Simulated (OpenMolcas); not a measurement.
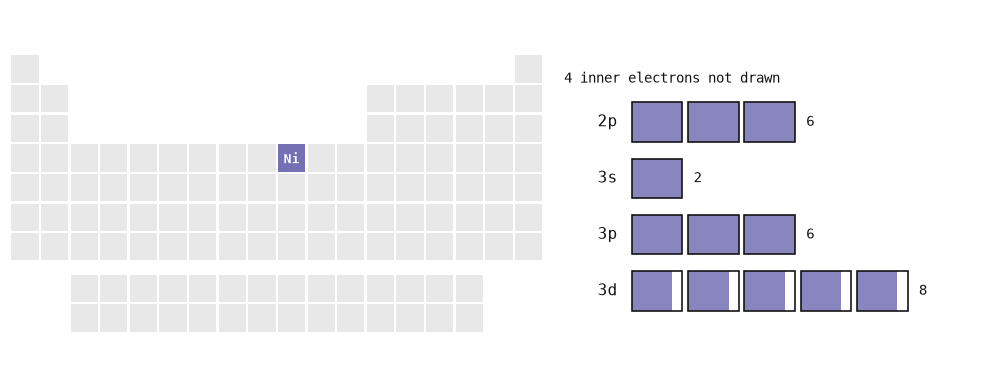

Fig. 1: Left, the place of nickel in the periodic table; right, the outer shells of the leading configuration of the lowest level: a box for each of the 2l + 1 orbitals, shaded by the share of the shell that is filled, with the electron count at the right.

**Multiconfigurational calculation for Ni²⁺**

Ni²⁺, among 6 point charges of −2.2 e at 1.58 Å, octahedron (Oh), whose field is part of the energies. Computed at this level: state-averaged CASSCF, active space 8 electrons in the shell 3d, basis ANO-RCC-VDZP, DKH2 scalar Hamiltonian, spin-orbit coupling by RASSI with atomic mean-field integrals (OpenMolcas).

### Input file
```
&GATEWAY
Coord
1

Ni 0.0 0.0 0.0
Basis=ANO-RCC-VDZP
Group=XYZ
NoMove
AngMom=0.0 0.0 0.0
AMFI
XField
3 Angstrom 0
1.580000 0.000000 0.000000 -2.200000
0.000000 1.580000 0.000000 -2.200000
0.000000 0.000000 1.580000 -2.200000
&SEWARD
&RASSCF
FileOrb=start.orb
Symmetry=1
Spin=3
nActEl=8 0 0
Inactive=3 6
Ras2=5 0
CIRoot=10 10 1
SDav=10
CIMx=300
Iter=120 100
PrWF=0.3
OrbListing=Nothing
MaxOrb=0
SupSym
1
10 4 5 6 7 8 11 12 13 14 15
0
>>> COPY $Project.JobIph JOB001
&RASSCF
FileOrb=start.orb
Symmetry=1
Spin=1
nActEl=8 0 0
Inactive=3 6
Ras2=5 0
CIRoot=15 15 1
SDav=15
CIMx=300
Iter=120 100
PrWF=0.3
OrbListing=Nothing
MaxOrb=0
SupSym
1
10 4 5 6 7 8 11 12 13 14 15
0
>>> COPY $Project.JobIph JOB002
&RASSI
NrOfJobIphs=2 10 15
1 2 3 4 5 6 7 8 9 10
1 2 3 4 5 6 7 8 9 10 11 12 13 14 15
IphNames
JOB001
JOB002
EJob
SpinOrbit
DIPRint=1.0
SOCoupling=1000.0
Subsets=2
Property=9
'ANGMOM' 1 'ANGMOM' 2 'ANGMOM' 3 'MLTPL  1' 1 'MLTPL  1' 2 'MLTPL  1' 3
'AMFI' 1 'AMFI' 2 'AMFI' 3
SOProperty=3
'ANGMOM' 1 'ANGMOM' 2 'ANGMOM' 3
```

The file start.orb holds starting orbitals from an earlier step. A driver script formed the levels outside the program, from RASSI's spin-orbit matrix and the active-space energies, averaged over the components of each term or state.

Hardware: 1 CPU thread, shared host.

Launched with:
```bash
OMP_NUM_THREADS=1 MOLCAS_MEM=1689 MOLCAS_PROJECT=a pymolcas a.inp > a.log  # once for each step of the input, in one work folder
```

### Output (extracts)
```
--- SEWARD ---
Basis set label: NI.ANO-RCC...5S4P2D1F.

      Electronic valence basis set:
      ------------------
      Associated Effective Charge  28.000000 au
      Associated Actual Charge     28.000000 au
      Nuclear Model: Point charge

      Shell  nPrim  nBasis  Cartesian Spherical Contaminant
         s      21       5        X
         p      15       4        X
         d      10       2                 X
         f       6       1                 X
                  Relativistic Douglas-Kroll-Hess integrals:
                    - DKH order of Hamiltonian: 2
                    - DKH order of Properties : 0
                  Atomic mean-field integrals
--- RASSCF ---
Wave function specifications:
      -----------------------------

      Number of closed shell electrons          18
      Number of electrons in active shells       8
      Max number of holes in RAS1 space          0
      Max nr of electrons in RAS3 space          0
      Number of inactive orbitals                9
      Number of active orbitals                  5
      Number of secondary orbitals              20
      Spin quantum number                      1.0
      State symmetry                             1
Orbital specifications:
      -----------------------

      Symmetry species                           1   2
                                                ag  au
      Frozen orbitals                            0   0
      Inactive orbitals                          3   6
      Active orbitals                            5   0
      RAS1 orbitals                              0   0
      RAS2 orbitals                              5   0
      RAS3 orbitals                              0   0
      Secondary orbitals                         7  13
      Deleted orbitals                           0   0
      Number of basis functions                 15  19
      Number of CSFs                            10
      Number of root(s) required                10
      Iter CI   SX   CI       RASSCF       Energy    max ROT     max BLB   max BLB  Level Ln srch  Step   QN
          iter iter root      energy       change     param      element    value   shift minimum  type update
 Nr of preliminary CI iterations:   1
      Total energies have been shifted. Add                -1000.00 au
        1   1    6    0  -526.99497948    0.00E+00  -1.03E-01*   8  15 1  3.67E-01*  0.00   0.00    SX    NO
        2   1    7    0  -527.01893897   -2.40E-02*  8.03E-02    5  11 2  2.52E-01*  0.00   0.00    SX    NO
        3   1    6    0  -527.01775937    1.18E-03* -7.08E-02    6  12 2 -2.46E-01*  0.00   0.00    SX    NO
        4   1    7    0  -527.02185547   -4.10E-03*  7.35E-02    5  11 2  2.42E-01*  0.00   0.00    SX    NO
        5   1    6    0  -527.01887740    2.98E-03* -2.33E-02    6  12 2 -2.45E-01*  0.00   0.50    LS   YES
        6   1    6    0  -527.06158637   -4.27E-02* -2.48E-02    6  12 2 -8.86E-02*  0.00   1.59    SX   YES
        7   1    6    0  -527.06378508   -2.20E-03*  2.15E-02    5  11 2  7.49E-02*  0.00   0.55    SX   YES
        8   1    6    0  -527.06480793   -1.02E-03* -1.88E-02    5  11 2 -6.50E-02*  0.00   0.53    SX   YES
        9   1    6    0  -527.06556897   -7.61E-04*  1.71E-02    5  11 2  5.82E-02*  0.00   0.53    SX   YES
       10   1    6    0  -527.06599168   -4.23E-04* -1.57E-02    5  11 2 -5.32E-02*  0.00   0.52    SX   YES
        ...
       42   1    5    0  -527.06775443    3.92E-07* -5.87E-03    5  11 2 -2.71E-02*  0.00   0.50    SX   YES
       43   1    5    0  -527.06826453   -5.10E-04*  1.71E-03    6  12 2  1.12E-02*  0.00   0.71    QN   YES
       44   1    4    0  -527.06836802   -1.03E-04*  2.60E-06    6  12 2  4.20E-05   0.00   1.00    QN   YES
       45   1    3    0  -527.06836803   -5.38E-10  -4.78E-07    6  12 2  3.05E-06   0.00   1.05    QN   YES
      Convergence after 45 iterations
       46   1    3    0  -527.06836803   -6.82E-12  -4.78E-07    8  15 1  3.43E-07   0.00   1.05    QN   YES
      Natural orbitals and occupation numbers for root  1
      sym 1:   2.000000   2.000000   1.000000   2.000000   1.000000
      Natural orbitals and occupation numbers for root  2
      sym 1:   2.000000   1.090670   1.909330   1.909330   1.090670
      Natural orbitals and occupation numbers for root  3
      sym 1:   2.000000   1.898170   1.101830   1.101830   1.898170
::    RASSCF root number  1 Total energy:  -1527.16478049
::    RASSCF root number  2 Total energy:  -1527.10693787
::    RASSCF root number  3 Total energy:  -1527.10693787
::    RASSCF root number  4 Total energy:  -1527.10693787
::    RASSCF root number  5 Total energy:  -1527.06739988
::    RASSCF root number  6 Total energy:  -1527.06739988
::    RASSCF root number  7 Total energy:  -1527.06739988
::    RASSCF root number  8 Total energy:  -1526.99862885
::    RASSCF root number  9 Total energy:  -1526.99862885
::    RASSCF root number 10 Total energy:  -1526.99862885
--- RASSCF ---
Wave function specifications:
      -----------------------------

      Number of closed shell electrons          18
      Number of electrons in active shells       8
      Max number of holes in RAS1 space          0
      Max nr of electrons in RAS3 space          0
      Number of inactive orbitals                9
      Number of active orbitals                  5
      Number of secondary orbitals              20
      Spin quantum number                      0.0
      State symmetry                             1
Orbital specifications:
      -----------------------

      Symmetry species                           1   2
                                                ag  au
      Frozen orbitals                            0   0
      Inactive orbitals                          3   6
      Active orbitals                            5   0
      RAS1 orbitals                              0   0
      RAS2 orbitals                              5   0
      RAS3 orbitals                              0   0
      Secondary orbitals                         7  13
      Deleted orbitals                           0   0
      Number of basis functions                 15  19
      Number of CSFs                            15
      Number of root(s) required                15
      Iter CI   SX   CI       RASSCF       Energy    max ROT     max BLB   max BLB  Level Ln srch  Step   QN
          iter iter root      energy       change     param      element    value   shift minimum  type update
 Nr of preliminary CI iterations:   1
      Total energies have been shifted. Add                -1000.00 au
        1   1    4    0  -526.98451235    0.00E+00  -3.54E-03    5  12 1 -1.04E-02*  0.00   0.00    SX    NO
        2   1    5    0  -526.98454982   -3.75E-05*  3.37E-03    6  12 2 -1.21E-02*  0.00   0.00    SX    NO
        3   1    5    0  -526.98453642    1.34E-05*  3.65E-03    6  12 2  1.12E-02*  0.00   0.00    SX    NO
        4   1    5    0  -526.98451849    1.79E-05*  3.94E-03    6  12 2 -1.24E-02*  0.00   0.00    SX    NO
        5   1    5    0  -526.98449860    1.99E-05*  2.93E-03    6  12 2  1.33E-02*  0.00   0.48    SX   YES
        6   1    5    0  -526.98461809   -1.19E-04*  8.86E-04    6  12 2 -5.78E-03*  0.00   0.70    QN   YES
        7   1    4    0  -526.98464618   -2.81E-05* -5.94E-06    5  12 1  3.47E-05   0.00   1.01    QN   YES
        8   1    2    0  -526.98464618   -1.07E-09   9.07E-08    6  12 2  5.78E-07   0.00   1.00    QN   YES
      Convergence after  8 iterations
        9   1    2    0  -526.98464618    9.09E-13   9.07E-08    5  12 1  8.71E-08   0.00   1.00    QN   YES
      Natural orbitals and occupation numbers for root  1
      sym 1:   1.029029   1.995830   1.029029   1.962663   1.983449
      Natural orbitals and occupation numbers for root  2
      sym 1:   1.029029   1.965465   1.029029   1.998632   1.977845
      Natural orbitals and occupation numbers for root  3
      sym 1:   1.276433   1.400439   1.943213   1.600720   1.779194
::    RASSCF root number  1 Total energy:  -1527.07247666
::    RASSCF root number  2 Total energy:  -1527.07247666
::    RASSCF root number  3 Total energy:  -1527.02300842
::    RASSCF root number  4 Total energy:  -1527.02300842
::    RASSCF root number  5 Total energy:  -1527.02300842
::    RASSCF root number  6 Total energy:  -1527.01313982
::    RASSCF root number  7 Total energy:  -1526.99387691
::    RASSCF root number  8 Total energy:  -1526.99387691
::    RASSCF root number  9 Total energy:  -1526.99387691
::    RASSCF root number 10 Total energy:  -1526.95232786
::    RASSCF root number 11 Total energy:  -1526.95232786
::    RASSCF root number 12 Total energy:  -1526.95005217
::    RASSCF root number 13 Total energy:  -1526.95005217
::    RASSCF root number 14 Total energy:  -1526.95005217
::    RASSCF root number 15 Total energy:  -1526.80613131
--- RASSI ---
SPIN-FREE ENERGIES:
  (Shifted by EMIN (a.u.) =      -1527.1647804899)

 SF State       Relative EMIN(au)   Rel lowest level(eV)    D:o, cm**(-1)      L_eff

     1             0.0000000000        0.0000000000              0.0000         3.0
     2             0.0578426238        1.5739779772          12694.9885         3.0
     3             0.0578426238        1.5739779772          12694.9885         3.0
     4             0.0578426238        1.5739779772          12694.9885         3.0
    11             0.0923038260        2.5117150606          20258.3482         2.6
    12             0.0923038260        2.5117150606          20258.3482         2.6
     7             0.0973806136        2.6498614886          21372.5743         2.8
     5             0.0973806136        2.6498614886          21372.5743         2.8
     6             0.0973806136        2.6498614886          21372.5743         2.8
    13             0.1417720654        3.8578144296          31115.3718         2.4
    14             0.1417720654        3.8578144296          31115.3718         2.4
    15             0.1417720654        3.8578144296          31115.3718         2.4
    16             0.1516406733        4.1263529323          33281.2809         3.9
     8             0.1661516449        4.5212165839          36466.0710         1.4
     9             0.1661516449        4.5212165839          36466.0710         1.4
    10             0.1661516449        4.5212165839          36466.0710         1.4
    17             0.1709035772        4.6505232503          37508.9996         4.0
    18             0.1709035772        4.6505232503          37508.9996         4.0
    19             0.1709035772        4.6505232503          37508.9996         4.0
    20             0.2124526291        5.7811305502          46627.9625         3.6
    21             0.2124526291        5.7811305502          46627.9625         3.6
    22             0.2147283199        5.8430552520          47127.4189         3.7
    23             0.2147283199        5.8430552520          47127.4189         3.7
    24             0.2147283199        5.8430552520          47127.4189         3.7
    25             0.3586491823        9.7593414265          78714.3971         0.7
     Dipole printing threshold changed to   1.00000000E+00
Eigenvalues of complex Hamiltonian:
   -----------------------------------
  (Shifted by EMIN (a.u.) =      -1527.1647804899)

 SO State       Relative EMIN(au)   Rel lowest level(eV)    D:o, cm**(-1)     J-value

     1            -0.0003932621        0.0000000000              0.0000         2.6
     2            -0.0003932621        0.0000000000              0.0000         2.7
     3            -0.0003932621        0.0000000000              0.0000         2.8
     4             0.0562329072        1.5408765663          12428.0076         3.0
     5             0.0562329072        1.5408765663          12428.0076         2.6
     6             0.0568809805        1.5585115369          12570.2433         2.9
     7             0.0568809805        1.5585115369          12570.2433         2.9
     8             0.0568809805        1.5585115369          12570.2433         2.4
     9             0.0585741919        1.6045861668          12941.8602         2.4
    10             0.0585741919        1.6045861668          12941.8602         2.4
    11             0.0585741919        1.6045861668          12941.8602         2.5
    12             0.0592851800        1.6239331400          13097.9041         2.4
    13             0.0906987712        2.4787405036          19992.3904         2.1
    14             0.0906987712        2.4787405036          19992.3904         2.1
    15             0.0935028395        2.5550430890          20607.8123         3.0
    16             0.0957029496        2.6149111350          21090.6807         2.3
    17             0.0957029496        2.6149111350          21090.6807         2.9
    18             0.0957029496        2.6149111350          21090.6807         2.8
    19             0.0992980641        2.7127391830          21879.7171         2.2
    20             0.0992980641        2.7127391830          21879.7171         2.2
    21             0.0992980641        2.7127391830          21879.7171         2.0
    22             0.1013583274        2.7688018047          22331.8926         2.2
    23             0.1013583274        2.7688018047          22331.8926         1.8
    24             0.1409846336        3.8470885267          31028.8615         2.0
    25             0.1409846336        3.8470885267          31028.8615         1.9
    26             0.1409846336        3.8470885267          31028.8615         1.8
    27             0.1517984818        4.1413483282          33402.2269         3.1
    28             0.1652217936        4.5066152495          36348.3033         1.4
    29             0.1652217936        4.5066152495          36348.3033         1.9
    30             0.1659852582        4.5273901789          36515.8644         1.9
    31             0.1659852582        4.5273901789          36515.8644         1.3
    32             0.1659852582        4.5273901789          36515.8644         1.9
    33             0.1670495772        4.5563517746          36749.4554         1.4
    34             0.1670495772        4.5563517746          36749.4554         1.2
    35             0.1670495772        4.5563517746          36749.4554         1.4
    36             0.1681558086        4.5864538643          36992.2452         0.8
    37             0.1712023959        4.6693557294          37660.8938         3.7
    38             0.1712023959        4.6693557294          37660.8938         1.5
    39             0.1712023959        4.6693557294          37660.8938         3.7
    40             0.2126195378        5.7963735752          46750.9057         2.9
    41             0.2126195378        5.7963735752          46750.9057         2.8
Weights of the five most important spin-orbit-free states for each spin-orbit state.

 SO State  Total energy (au)           Spin-free states, spin, and weights
 -------------------------------------------------------------------------------------------------------
    1        -0.000393       1 1.0  0.9940    4 1.0  0.0025    3 1.0  0.0025    2 1.0  0.0005   15 0.0  0.0003
    2        -0.000393       1 1.0  0.9940    2 1.0  0.0027    4 1.0  0.0018    3 1.0  0.0011   13 0.0  0.0003
    3        -0.000393       1 1.0  0.9940    2 1.0  0.0024    3 1.0  0.0020    4 1.0  0.0012   14 0.0  0.0003
    4         0.056233       4 1.0  0.6410    2 1.0  0.1791    3 1.0  0.1603   11 0.0  0.0054    5 1.0  0.0050
    5         0.056233       3 1.0  0.4932    2 1.0  0.4745    4 1.0  0.0126    6 1.0  0.0054   12 0.0  0.0054
    6         0.056881       4 1.0  0.4956    3 1.0  0.2609    2 1.0  0.2380    6 1.0  0.0022    7 1.0  0.0016
    7         0.056881       4 1.0  0.4959    2 1.0  0.2593    3 1.0  0.2392    6 1.0  0.0022    7 1.0  0.0016
    8         0.056881       2 1.0  0.4971    3 1.0  0.4944    4 1.0  0.0029    5 1.0  0.0024    7 1.0  0.0020
    9         0.058574       4 1.0  0.4937    3 1.0  0.4291    2 1.0  0.0661    1 1.0  0.0055    5 1.0  0.0019
   10         0.058574       4 1.0  0.4925    2 1.0  0.4290    3 1.0  0.0674    1 1.0  0.0055    6 1.0  0.0021
   11         0.058574       2 1.0  0.4938    3 1.0  0.4924    1 1.0  0.0055    4 1.0  0.0027    5 1.0  0.0020
   12         0.059285       3 1.0  0.3333    4 1.0  0.3333    2 1.0  0.3333    1 1.0  0.0000    7 1.0  0.0000
```

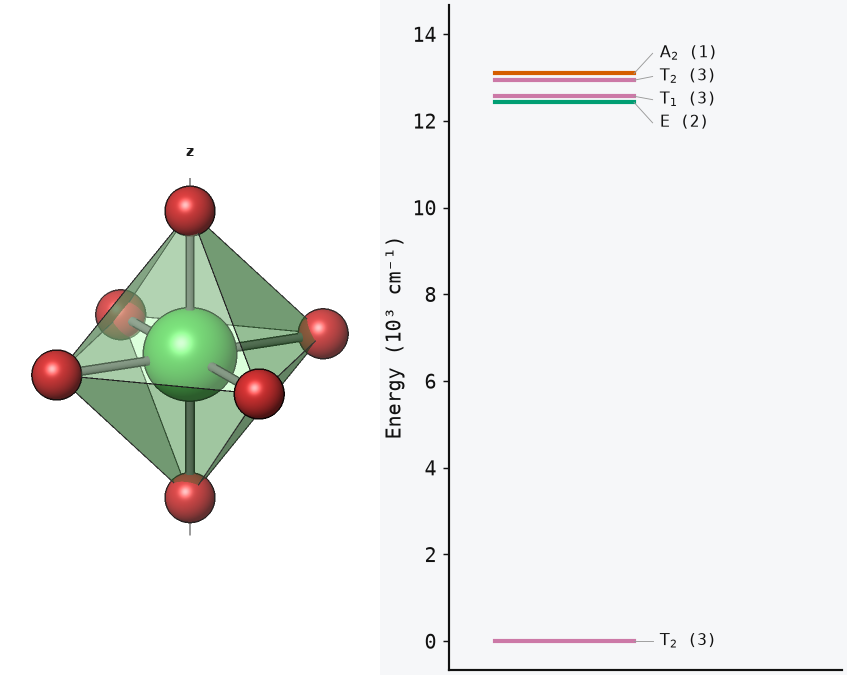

Fig. 2: Ni²⁺ (3d⁸) among 6 point charges of −2.2 e at 1.58 Å, arranged as: octahedron (Oh), with its levels. Labels give the representation in O, Td, D4 or D3 as the site allows (double group for half-integer spin) where it could be assigned and, in brackets, the degeneracy; spin-free states, where drawn, share the zero of the spin-orbit levels. The ground level is T₂, 3-fold degenerate, 100 % from states of spin multiplicity 3. The next level lies at 12,400 cm⁻¹ (E).

### Summary

```tsv
quantity	value
outcome	converged
energy of the lowest spin-free term	−1527.16478 hartree
energy of the lowest spin-orbit level	−1527.16517 hartree
largest spread among components of a term	0.0 cm⁻¹
wall time	7.6 s
```

### Notes

Without dynamic correlation the splittings between terms come out too large, often by 20 to 50 %. Caveats: point charges lack covalency, field too small at true ligand charges.
